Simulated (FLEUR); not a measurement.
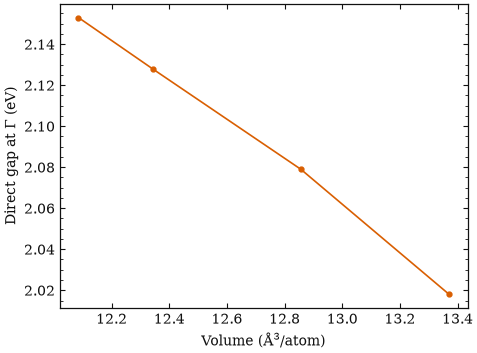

Direct gap at Γ.

System: BaTiO3, space group P4mm, 5 atoms in the cell. The cell is scaled at fixed shape and fractional positions. At the middle volume, a = 4.000 Å, c = 4.018 Å (tetragonal axes). FLEUR MaX-R8.1 (patched build s14); PW91, all-electron, no spin polarisation, no spin-orbit coupling, 7×7×7 k mesh, Fermi-Dirac smearing of 0.05 eV.

How does this gap move from 12.08 Å³/atom to 13.37 Å³/atom?

Γ falls by 0.13 eV.

What is the deformation potential dE/d ln V?

A straight line against ln V has a slope of −1.3 eV at Γ.

The values:
| volume | Γ (eV) |
| --- | --- |
| 12.08 Å³/atom | 2.15 |
| 12.34 Å³/atom | 2.13 |
| 12.86 Å³/atom | 2.08 |
| 13.37 Å³/atom | 2.02 |

The smallest gap over all k points computed is 2.06, 2.01, 1.92 and 1.83 eV in turn; it lies up to 0.19 eV under the lowest value plotted. LDA, GGA and most meta-GGA functionals understate gaps. A mesh with an odd division misses points of the zone boundary, where a smaller gap can lie.

Time and hardware: 4 timed runs behind this (PW91 equation of state; inputs of 5 atoms) took 8.7 to 12 min of wall time each, on one thread of Intel Xeon Platinum 8375C (Ice Lake). Launch command: `inpgen -f crystal.txt -profile fastHighL; fleur`. The hosts were shared with other jobs.
